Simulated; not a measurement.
**Geometry relaxation of WS2 (part 1 of 3)**

System: WS2 (slab, 12 atoms in the cell).
Method: DFT PBE+D3(BJ), scalar-relativistic, plane waves, PAW, no spin polarisation.

The structure derives from an entry of the Crystallography Open Database.

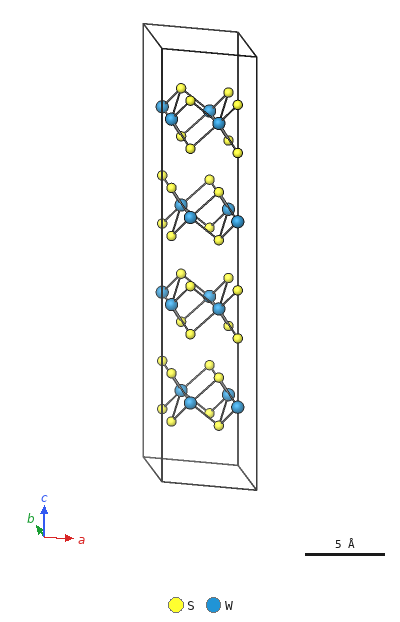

*The starting structure (ball-and-stick view of the 2 × 2 repeat of the cell, with the vacuum cut short, seen slightly off an axis).*

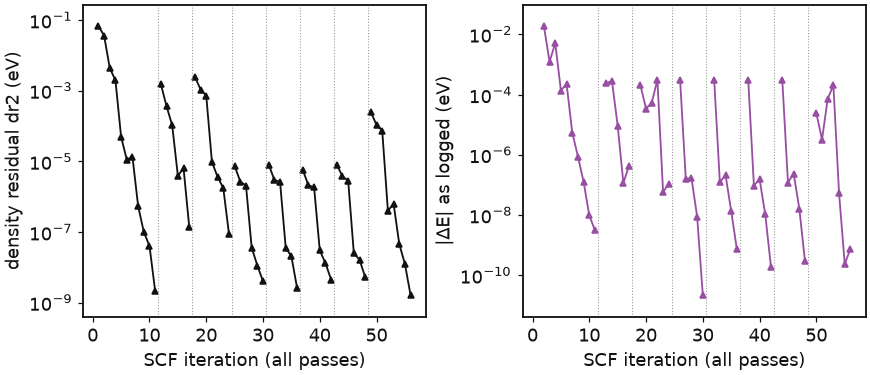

*Convergence of the self-consistent field: density residual dr2 and size of the energy change against the SCF iteration. The dotted lines part the SCF passes of the relaxation: geometry steps, rejected trials and re-solves on a re-selected basis.*

The 8 passes take 6 to 11 iterations each, 56 in all.

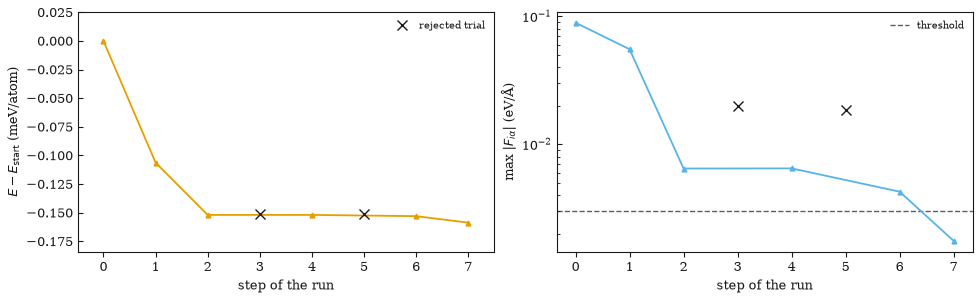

*Progress of the relaxation, step by step (the first geometry is step 0 here and step 1 in the log).*

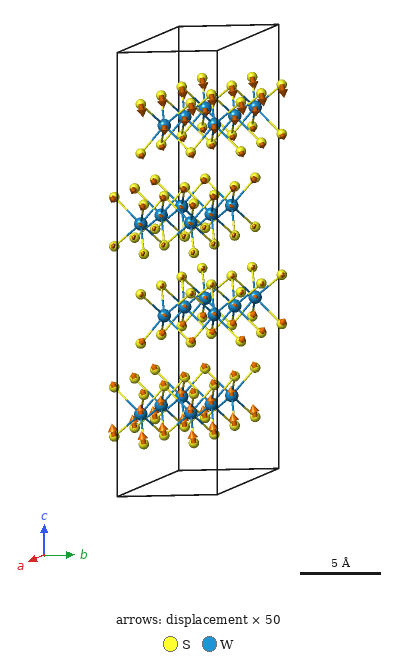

*The starting structure with the displacements as orange arrows, magnified 50 times (ball-and-stick view of the 3 × 2 repeat of the cell, with the vacuum cut short, with bonded neighbours outside it, seen slightly off an axis).*

Over 7 geometry steps the energy falls by 0.2 meV per atom. The largest force component goes from 0.089 to 0.0018 eV/Å. The line search rejected the trial steps at points 3, 5 (counted from 0) and went back. The largest moves, 0.017 Å, are those of S1 and S12. Largest moves by element: S 0.017 Å, W 0.012 Å. The cell doesn't change. (Atoms are counted from 1 in the order of the input.)

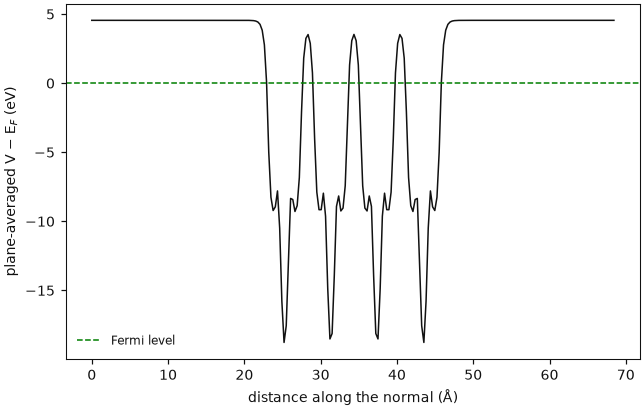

*Plane average of the electrostatic potential energy of an electron across the cell, from the Fermi level.*

The vacuum level lies 4.55 eV above the Fermi level.

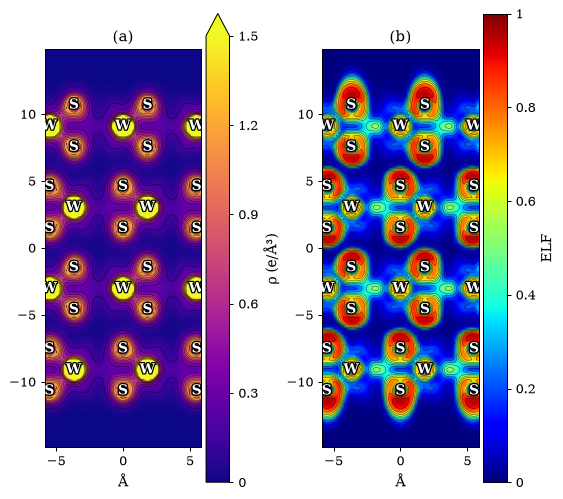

*(a) valence pseudo-density; (b) electron localisation function on the (110) plane of the calculation cell, a cut from vacuum to vacuum.*

The section cuts through S and W sites. W–S (2.41 Å): ρ at the midpoint is about 0.62 e/Å³; the ELF is about 0.50 at the midpoint. The density dies away to nearly zero in the vacuum. The strong features right at W lie inside the PAW spheres (semicore, d or f shells) and say nothing about bonding. In a PAW calculation such maps are meaningful between the atoms, not at the nuclei.

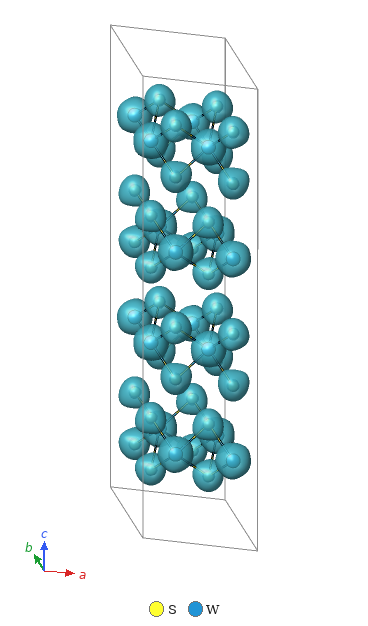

*Isosurface of the valence pseudo-density at 0.8 e/Å³ (cyan), seen at an oblique angle. Sticks mark near contacts.*

At this value the density breaks into separate islands; it holds about 55 % of the electrons treated as valence (semicore included). It is pinched off along the W–S (2.41 Å) contacts. On the grid the lowest density along these lines, outside the cores, is 0.63 e/Å³ (W–S, 2.41 Å).

The input that produced these results follows, with the program's output.

### The input
```yaml
crystal:
  lattice:
    - [3.1807274138, 0.0, 0.0]
    - [-1.5903637069, 2.7327289116, 0.0]
    - [0.0, 0.0, 68.7295150214]
  atoms:
    - { symbol: S, position: [0.3333333333, 0.6666666667, 0.3444569954] }
    - { symbol: W, position: [0.6666666667, 0.3333333333, 0.3674006928] }
    - { symbol: S, position: [0.3333333333, 0.6666666667, 0.3903165789] }
    - { symbol: S, position: [0.6666666667, 0.3333333333, 0.432920261] }
    - { symbol: W, position: [0.3333333333, 0.6666666667, 0.4558262459] }
    - { symbol: S, position: [0.6666666667, 0.3333333333, 0.4787316591] }
    - { symbol: S, position: [0.3333333333, 0.6666666667, 0.5212683409] }
    - { symbol: W, position: [0.6666666667, 0.3333333333, 0.5441737541] }
    - { symbol: S, position: [0.3333333333, 0.6666666667, 0.567079739] }
    - { symbol: S, position: [0.6666666667, 0.3333333333, 0.6096834211] }
    - { symbol: W, position: [0.3333333333, 0.6666666667, 0.6325993072] }
    - { symbol: S, position: [0.6666666667, 0.3333333333, 0.6555430046] }
  periodic: [true, true, false]
basis:
  ecutwfc: 420
kpoints:
  mp_grid: { grid: [12, 12, 1] }
hamiltonian:
  xc: pbe
  dispersion: d3bj
scf:
  occupations: { method: gaussian, width: 0.02 }
output:
  forces: true
  stress: true
  eigenvalues: true
  write_density: true
  write_potential: true
  elf: true
  volumetric_format: npy
relax:
  adjacent_minimum: "off"
  f_tol: 0.003
  max_steps: 40
```

Run as:
```bash
dft run input.yaml --threads 4 --pin off --max-ram 10240MiB --backend cpu --events-out ev --progress --plain --runs-dir out
```

### What the program printed
```
Warning: output.stress: scf.convergence.dr2_threshold = 9e-9 eV (the default of a walk held to its f_tol) is looser than the 1.2e-9 eV advised for a printed stress (1e-10 eV for each atom of the cell: 12). What an SCF threshold leaves in a stress goes as its square root, and in the free energy as the threshold itself, and one threshold admits the most on a small cell: of the crystals measured, under no hybrid functional and no lock of the moments, on runs that ended without the residual-converged pass, on stresses that held no estimate of that error, the worst erred by over 100 MPa in a component at 1e-7 eV an atom and by under 5 at 1e-10. Every solve of this run answers to scf.convergence.dr2_threshold, and the tensor of one is reported: a single SCF on the reported geometry and on this run's grids (its basis.xc_grid and basis.ecutrho_ratio typed), with scf.convergence.dr2_threshold at 1.2e-9 eV or tighter, prints it and tightens no other solve. Else set scf.convergence.dr2_threshold to 1.2e-9 eV or tighter. The threshold is an SCF's pass mark: one that does not reach it within its budget of iterations ends unconverged, or closes short of it on a stop that the run arms, and scf.convergence.dr2_threshold's page says what that costs each kind of run
Engine: dft, aarch64-unknown-linux-gnu
Pseudopotentials: kind: paw
Pseudopotential: S, paw, valence charge 6, recommended cutoff 420 eV (normal), S.paw
Pseudopotential: W, paw, valence charge 14, recommended cutoff 420 eV (normal), W.paw
Functional definition: PBE
  parameter kappa = 0.804
  parameter beta = 0.06672455060314922
  exchange = pbe_x(kappa = kappa, mu = beta*pi^2/3)
  correlation = pbe_c(beta = beta)
Crystal: 12 atoms, lattice volume = 597.401 Å³
Basis set: ecut = 420 eV, 11633 PW (Γ), exchange–correlation on 48×48×960 points (8 copies of the dense FFT grid, shifted against one another)
Bands: 64, of which v1, the nominal top of the filled ones, is band 52 counted from 1 (51 counted from 0)
Symmetry: 4 space group operations
Space group: C2/m (ITA 12), of the structure as read, at distance tolerance 8.4e-5 Å
k-points: 43 of 144
Non-local potential: S, projectors of the file, l = 0: 2, l = 1: 2, l = 2: 2
Non-local potential: W, projectors of the file, l = 0: 3, l = 1: 2, l = 2: 2, l = 3: 1
PAW form: soft (Blöchl's): semilocal exchange-correlation on the pseudo side does not see the compensation charge
PAW one-centre angular grid: S, 110 points (default); XC on 64 Gauss nodes
PAW one-centre angular grid: W, 590 points (default); XC on 64 Gauss nodes
Initial density: superposition of atomic densities (neutral atoms: chi_scale 0, normalization atom), corrected by the library's trained network
Initial wavefunctions: pseudopotential atomic-orbital guess
Functional: x = pbe(κ = 0.804, μ = 0.2195149727645171), c = pbe(β = 0.06672455060314922)
SCF iter   1: F=—  HF=-48770.282573 eV  |F-HF|=—  |Δ(HF+E_count)|=         —  Δρ=3.14e-3  dr2=6.69e-2  ethr=1.77e-3  ⟨swp⟩=11.9  Hψ=17848  notcnv=0  defer=4
preconditioner: auto → Resta (q_TF=auto, 2.039 Å⁻¹)  ε∞=3.4  [insulator: Δε(μ)=0.999 eV  Ē_g=8.381 eV  σ=0.020 eV  W_gap=1.00  n_scr=44 (ndim 8)  ℏωp=12.9 eV  f_vac=0.638  D(μ)=0.00/eV (n_scr^D=0)  ε∞_Penn≈3.4  vacuum switching on, ρ_ref=5.1e-3 e/Å³]
SCF iter   2: F=—  HF=-48770.301443 eV  |F-HF|=—  |Δ(HF+E_count)|=   1.89e-2  Δρ=1.85e-3  dr2=3.60e-2  ethr=6.43e-5  ⟨swp⟩=4.6  Hψ=7727  notcnv=0  defer=219
SCF iter   3: F=—  HF=-48770.302680 eV  |F-HF|=—  |Δ(HF+E_count)|=   1.24e-3  Δρ=1.20e-3  dr2=4.34e-3  ethr=3.46e-5  ⟨swp⟩=3.6  Hψ=5057  notcnv=0  defer=219
SCF iter   4: F=—  HF=-48770.307779 eV  |F-HF|=—  |Δ(HF+E_count)|=   5.10e-3  Δρ=4.33e-4  dr2=1.96e-3  ethr=4.18e-6  ⟨swp⟩=3.6  Hψ=6405  notcnv=0  defer=219
SCF iter   5: F=—  HF=-48770.307916 eV  |F-HF|=—  |Δ(HF+E_count)|=   1.37e-4  Δρ=8.90e-5  dr2=4.90e-5  ethr=1.89e-6  ⟨swp⟩=2.8  Hψ=4591  notcnv=0  defer=218
SCF iter   6: F=—  HF=-48770.307691 eV  |F-HF|=—  |Δ(HF+E_count)|=   2.25e-4  Δρ=3.43e-5  dr2=1.11e-5  ethr=4.71e-8  ⟨swp⟩=3.5  Hψ=6525  notcnv=0  defer=218
SCF iter   7: F=—  HF=-48770.307696 eV  |F-HF|=—  |Δ(HF+E_count)|=   5.49e-6  Δρ=1.71e-5  dr2=1.34e-5  ethr=1.06e-8  ⟨swp⟩=3.0  Hψ=5204  notcnv=0  defer=218
SCF iter   8: F=—  HF=-48770.307695 eV  |F-HF|=—  |Δ(HF+E_count)|=   8.81e-7  Δρ=7.66e-6  dr2=5.38e-7  ethr=1.06e-8  ⟨swp⟩=2.4  Hψ=3788  notcnv=0  defer=218
iter 9 did not close the SCF: its close was put off until two iterations running show no level that it waits for move by more than its bar (scf_convergence_deferred on its scf_iter line)
SCF iter   9: F=-48770.307696 eV  HF=-48770.307696 eV  |F-HF|=5.35e-8  |Δ(HF+E_count)|=   1.27e-7  Δρ=2.93e-6  dr2=9.97e-8  ethr=2.16e-10  ⟨swp⟩=27.7  Hψ=36263  notcnv=0
iter 10 did not close the SCF: its close was put off until two iterations running show no level that it waits for move by more than its bar (scf_convergence_deferred on its scf_iter line)
SCF iter  10: F=-48770.307696 eV  HF=-48770.307696 eV  |F-HF|=3.10e-8  |Δ(HF+E_count)|=   9.76e-9  Δρ=1.50e-6  dr2=4.02e-8  ethr=9.58e-11  ⟨swp⟩=12.5  Hψ=25730  notcnv=0
SCF iter  11: F=-48770.307696 eV  HF=-48770.307696 eV  |F-HF|=1.03e-9  |Δ(HF+E_count)|=   3.11e-9  Δρ=4.54e-7  dr2=2.13e-9  ethr=3.87e-11  ⟨swp⟩=11.5  Hψ=23748  notcnv=0
SCF 1 converged in 11 iterations: F = -48770.307696 eV  dr2 = 2.13e-9
  greatest PAW one-centre occupation: 1.000 electrons in one spin orbital (limit 2), on the W atom at site 10 (counted from 0), in its partial waves of l = 0
relax step   1: F+E_penalty+E_count = -48770.30769559 eV  Δ(F+E_penalty+E_count) = +0.000e0 eV  max|allowed force component| = 8.889e-2 eV/Å  Δτ_max = 0.0000 Å  (11 SCF iters, dr2 threshold 2.25e-7 eV, accepted)
Initial density: handed on by an earlier stage of this run
Initial wavefunctions: those handed on with the density
iter 1 solved again at ethr=1.41e-6 eV; its pass at ethr=3.10e-3 eV (dr2=1.47e-3 eV) is discarded
SCF iter   1: F=—  HF=-48770.309503 eV  |F-HF|=—  |Δ(HF+E_count)|=         —  Δρ=4.93e-4  dr2=1.53e-3  ethr=1.41e-6  ⟨swp⟩=4.0  Hψ=10234  notcnv=0  defer=213
preconditioner: auto → Resta (q_TF=auto, 2.039 Å⁻¹)  ε∞=3.3  [insulator: Δε(μ)=1.039 eV  Ē_g=8.423 eV  σ=0.020 eV  W_gap=1.00  n_scr=44 (ndim 8)  ℏωp=12.9 eV  f_vac=0.638  D(μ)=0.00/eV (n_scr^D=0)  ε∞_Penn≈3.3  vacuum switching on, ρ_ref=5.1e-3 e/Å³]
SCF iter   2: F=—  HF=-48770.309254 eV  |F-HF|=—  |Δ(HF+E_count)|=   2.49e-4  Δρ=2.46e-4  dr2=3.63e-4  ethr=1.41e-6  ⟨swp⟩=2.6  Hψ=4014  notcnv=0  defer=213
SCF iter   3: F=—  HF=-48770.308980 eV  |F-HF|=—  |Δ(HF+E_count)|=   2.74e-4  Δρ=1.34e-4  dr2=1.04e-4  ethr=3.49e-7  ⟨swp⟩=3.0  Hψ=4805  notcnv=0  defer=213
SCF iter   4: F=—  HF=-48770.308971 eV  |F-HF|=—  |Δ(HF+E_count)|=   9.33e-6  Δρ=2.43e-5  dr2=3.85e-6  ethr=9.96e-8  ⟨swp⟩=3.0  Hψ=5020  notcnv=0  defer=213
SCF iter   5: F=—  HF=-48770.308971 eV  |F-HF|=—  |Δ(HF+E_count)|=   1.17e-7  Δρ=1.20e-5  dr2=6.36e-6  ethr=3.70e-9  ⟨swp⟩=3.8  Hψ=6402  notcnv=0  defer=213
SCF iter   6: F=-48770.308971 eV  HF=-48770.308971 eV  |F-HF|=8.61e-8  |Δ(HF+E_count)|=   4.37e-7  Δρ=3.81e-6  dr2=1.40e-7  ethr=4.75e-10  ⟨swp⟩=25.3  Hψ=37082  notcnv=0
SCF 2 converged in 6 iterations: F = -48770.308971 eV  dr2 = 1.40e-7
relax step   2: F+E_penalty+E_count = -48770.30897061 eV  Δ(F+E_penalty+E_count) = -1.275e-3 eV  max|allowed force component| = 5.517e-2 eV/Å  Δτ_max = 0.0113 Å  (6 SCF iters, dr2 threshold 4.94e-7 eV, accepted)
SCF iter   1: F=—  HF=-48770.310125 eV  |F-HF|=—  |Δ(HF+E_count)|=         —  Δρ=7.49e-4  dr2=2.47e-3  ethr=2.79e-5  ⟨swp⟩=3.9  Hψ=6720  notcnv=0  defer=217
preconditioner: auto → Resta (q_TF=auto, 2.039 Å⁻¹)  ε∞=3.3  [insulator: Δε(μ)=1.029 eV  Ē_g=8.419 eV  σ=0.020 eV  W_gap=1.00  n_scr=44 (ndim 8)  ℏωp=12.9 eV  f_vac=0.639  D(μ)=0.00/eV (n_scr^D=0)  ε∞_Penn≈3.3  vacuum switching on, ρ_ref=5.1e-3 e/Å³]
SCF iter   2: F=—  HF=-48770.309920 eV  |F-HF|=—  |Δ(HF+E_count)|=   2.05e-4  Δρ=3.58e-4  dr2=1.07e-3  ethr=2.37e-6  ⟨swp⟩=3.3  Hψ=5857  notcnv=0  defer=217
SCF iter   3: F=—  HF=-48770.309886 eV  |F-HF|=—  |Δ(HF+E_count)|=   3.40e-5  Δρ=2.42e-4  dr2=7.12e-4  ethr=1.03e-6  ⟨swp⟩=3.3  Hψ=5066  notcnv=0  defer=217
SCF iter   4: F=—  HF=-48770.309832 eV  |F-HF|=—  |Δ(HF+E_count)|=   5.38e-5  Δρ=3.18e-5  dr2=9.57e-6  ethr=6.84e-7  ⟨swp⟩=2.4  Hψ=3685  notcnv=0  defer=217
SCF iter   5: F=—  HF=-48770.309519 eV  |F-HF|=—  |Δ(HF+E_count)|=   3.13e-4  Δρ=2.05e-5  dr2=3.59e-6  ethr=9.20e-9  ⟨swp⟩=3.5  Hψ=6274  notcnv=0  defer=217
SCF iter   6: F=—  HF=-48770.309519 eV  |F-HF|=—  |Δ(HF+E_count)|=   5.80e-8  Δρ=1.05e-5  dr2=1.75e-6  ethr=3.46e-9  ⟨swp⟩=2.9  Hψ=4865  notcnv=0  defer=217
SCF iter   7: F=-48770.309519 eV  HF=-48770.309519 eV  |F-HF|=1.39e-8  |Δ(HF+E_count)|=   1.11e-7  Δρ=3.07e-6  dr2=8.91e-8  ethr=1.83e-10  ⟨swp⟩=25.1  Hψ=38011  notcnv=0
SCF 3 converged in 7 iterations: F = -48770.309519 eV  dr2 = 8.91e-8
relax step   3: F+E_penalty+E_count = -48770.30951883 eV  Δ(F+E_penalty+E_count) = -5.482e-4 eV  max|allowed force component| = 6.451e-3 eV/Å  Δτ_max = 0.0173 Å  (7 SCF iters, dr2 threshold 1.90e-7 eV, accepted)
SCF iter   1: F=—  HF=-48770.309819 eV  |F-HF|=—  |Δ(HF+E_count)|=         —  Δρ=4.47e-5  dr2=7.37e-6  ethr=1.02e-7  ⟨swp⟩=3.4  Hψ=6428  notcnv=0  defer=1
preconditioner: auto → Resta (q_TF=auto, 2.039 Å⁻¹)  ε∞=3.3  [insulator: Δε(μ)=1.030 eV  Ē_g=8.418 eV  σ=0.020 eV  W_gap=1.00  n_scr=44 (ndim 8)  ℏωp=12.9 eV  f_vac=0.639  D(μ)=0.00/eV (n_scr^D=0)  ε∞_Penn≈3.3  vacuum switching on, ρ_ref=5.1e-3 e/Å³]
SCF iter   2: F=—  HF=-48770.309512 eV  |F-HF|=—  |Δ(HF+E_count)|=   3.07e-4  Δρ=2.26e-5  dr2=2.66e-6  ethr=7.09e-9  ⟨swp⟩=2.8  Hψ=5480  notcnv=0  defer=1
SCF iter   3: F=—  HF=-48770.309512 eV  |F-HF|=—  |Δ(HF+E_count)|=   1.56e-7  Δρ=1.22e-5  dr2=2.06e-6  ethr=2.56e-9  ⟨swp⟩=3.2  Hψ=4864  notcnv=0  defer=1
SCF iter   4: F=—  HF=-48770.309512 eV  |F-HF|=—  |Δ(HF+E_count)|=   1.72e-7  Δρ=1.65e-6  dr2=3.62e-8  ethr=1.98e-9  ⟨swp⟩=2.5  Hψ=3686  notcnv=0  defer=1
SCF iter   5: F=—  HF=-48770.309512 eV  |F-HF|=—  |Δ(HF+E_count)|=   8.89e-9  Δρ=1.11e-6  dr2=1.12e-8  ethr=8.65e-12  ⟨swp⟩=20.5  Hψ=31653  notcnv=0
SCF iter   6: F=-48770.309512 eV  HF=-48770.309512 eV  |F-HF|=2.42e-9  |Δ(HF+E_count)|=  2.18e-11  Δρ=4.46e-7  dr2=4.01e-9  ethr=8.65e-12  ⟨swp⟩=12.1  Hψ=21522  notcnv=0
SCF 4 converged in 6 iterations: F = -48770.309512 eV  dr2 = 4.01e-9
relax step   4: F+E_penalty+E_count = -48770.30951192 eV  Δ(F+E_penalty+E_count) = +6.911e-6 eV  max|allowed force component| = 1.978e-2 eV/Å  Δτ_max = 0.0013 Å  (6 SCF iters, rejected (line search))
SCF iter   1: F=—  HF=-48770.309834 eV  |F-HF|=—  |Δ(HF+E_count)|=         —  Δρ=4.56e-5  dr2=8.10e-6  ethr=7.09e-8  ⟨swp⟩=3.8  Hψ=7317  notcnv=0  defer=1
SCF iter   2: F=—  HF=-48770.309519 eV  |F-HF|=—  |Δ(HF+E_count)|=   3.15e-4  Δρ=2.30e-5  dr2=2.96e-6  ethr=7.79e-9  ⟨swp⟩=2.4  Hψ=4775  notcnv=0  defer=1
SCF iter   3: F=—  HF=-48770.309519 eV  |F-HF|=—  |Δ(HF+E_count)|=   1.22e-7  Δρ=1.26e-5  dr2=2.60e-6  ethr=2.84e-9  ⟨swp⟩=3.5  Hψ=5342  notcnv=0  defer=1
SCF iter   4: F=—  HF=-48770.309519 eV  |F-HF|=—  |Δ(HF+E_count)|=   2.17e-7  Δρ=1.86e-6  dr2=3.58e-8  ethr=2.50e-9  ⟨swp⟩=2.4  Hψ=3719  notcnv=0  defer=1
SCF iter   5: F=—  HF=-48770.309519 eV  |F-HF|=—  |Δ(HF+E_count)|=   1.35e-8  Δρ=1.26e-6  dr2=2.03e-8  ethr=8.65e-12  ⟨swp⟩=20.6  Hψ=31712  notcnv=0
SCF iter   6: F=-48770.309519 eV  HF=-48770.309519 eV  |F-HF|=1.08e-9  |Δ(HF+E_count)|=  7.35e-10  Δρ=3.55e-7  dr2=2.61e-9  ethr=8.65e-12  ⟨swp⟩=10.6  Hψ=23013  notcnv=0
SCF 5 converged in 6 iterations: F = -48770.309519 eV  dr2 = 2.61e-9
relax step   5: F+E_penalty+E_count = -48770.30951887 eV  Δ(F+E_penalty+E_count) = -3.700e-8 eV  max|allowed force component| = 6.467e-3 eV/Å  Δτ_max = 0.0000 Å  (6 SCF iters, accepted)
```

Run time: the PBE+D3(BJ) relaxation behind this (12 atoms in its input) took 5.3 min on 4 threads of Arm Neoverse V1, with a peak memory of 1.9 GiB. The host was shared, so the time is rough. The program was a development build.
